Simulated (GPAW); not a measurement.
Consider CaF2 (Fluorite, Fm-3m).

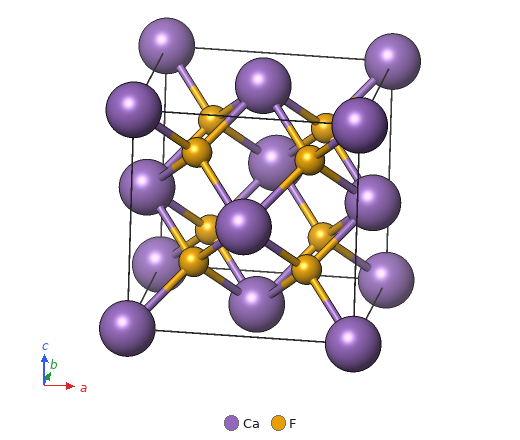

The structure (calcium purple, fluorine orange). Some periodic images of atoms are drawn too.

```cif
data_structure
_symmetry_space_group_name_H-M 'P 1'
_symmetry_Int_Tables_number 1
_cell_length_a 3.8622
_cell_length_b 3.8622
_cell_length_c 3.8622
_cell_angle_alpha 60.000
_cell_angle_beta 60.000
_cell_angle_gamma 60.000
_cell_volume 40.74
loop_
_atom_site_label
_atom_site_type_symbol
_atom_site_fract_x
_atom_site_fract_y
_atom_site_fract_z
_atom_site_occupancy
Ca1 Ca 0.00000 0.00000 0.00000 1
F2 F 0.75000 0.75000 0.75000 1
F3 F 0.25000 0.25000 0.25000 1
```

Absorber: atom 2, with 4 Ca at 2.37 Å (tetrahedral, site symmetry -43m). Method: GPAW, PBE, full core hole (charged cell), 12-atom cell with 5.5 Å between holes, 4×4×4 k points, dipole transitions, Gaussian full width 0.9 eV up to 4 eV, rising linearly to 3.5 eV at 25 eV.

Predict the near-edge structure at the F K edge.

Main maxima up to 24 eV above the zero (height): 1.5 eV (2.16), 3.4 eV (2.61), 7.5 eV (1.60), 10.2 eV (1.22) and 17.9 eV (1.07). A K edge sees empty p states on the absorber. The total-energy difference plus the lowest empty eigenvalue puts the zero at 696.07 eV. One term is added: -9.97 eV, since the hole is spin-paired here and a spin-polarised one costs that much less in the free atom (computed apart). The photon energy is then 686.10 eV. The functional and the charged cell's background leave an error of a few eV in such absolute values.

The F K spectrum (energy from the lowest empty level; intensity scaled to a mean of 1 over the first 20 eV):

| E (eV) | intensity |
| --- | --- |
| -2.0 | 0.00 |
| -0.5 | 0.00 |
| 1.0 | 1.22 |
| 2.5 | 1.04 |
| 4.0 | 1.26 |
| 5.5 | 0.46 |
| 7.0 | 1.35 |
| 8.5 | 1.03 |
| 10.0 | 1.21 |
| 11.5 | 0.85 |
| 13.0 | 0.77 |
| 14.5 | 0.78 |
| 16.0 | 0.83 |
| 17.5 | 1.04 |
| 19.0 | 0.89 |
| 20.5 | 0.54 |
| 22.0 | 0.42 |
| 23.5 | 0.50 |
| 25.0 | 0.82 |
| 26.5 | 1.22 |
| 28.0 | 1.48 |
| 29.5 | 1.49 |

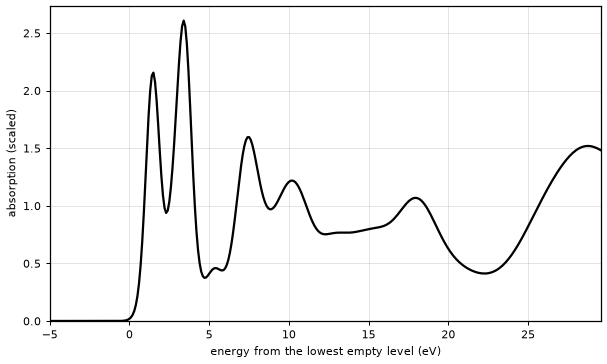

The F K edge.

The holes are only 5.5 Å apart, so the shape is probably not converged with cell size; no larger cell was run here. The mesh is coarse (0.29 Å⁻¹ between points), so small maxima may be mesh ripples. The structure is a published determination, not relaxed.

Run times and hardware (GPAW, PBE, CaF2, cutoff 500 eV), all on 4 MPI ranks of Intel Xeon 6975P-C (Granite Rapids), shared host:

| run | atoms | k-mesh | spectrum's k-mesh | empty bands | core hole | wall time |
| --- | --- | --- | --- | --- | --- | --- |
| SCF | 3 | 8×8×8 | – | – | – | 4 s |
| core-level spectrum | 12 | 4×4×4 | 4×4×4 | 100 | FCH | 34 s |

[Banner, clock and machine lines of the logs are left out without a mark of their own.]

[Logs are printed without paths, hosts, clocks, repeated set-up lines and the standing remarks that a program may print on its own settings, such as how far it seeks lower states.]

[Hosts, paths, dates, database ids (printed as entryN), source tags and the programs' standing remarks are cut or masked in the printed files.]

[Lists of maxima count a maximum above −3 eV only where it reaches 4 % of the highest in the window and stands out from its surroundings by 2 % of it (1.5 % where it reaches 55 %); shoulders and weaker maxima are passed over, and of the rest the first, up to two pre-edge ones and the few strongest are named.]
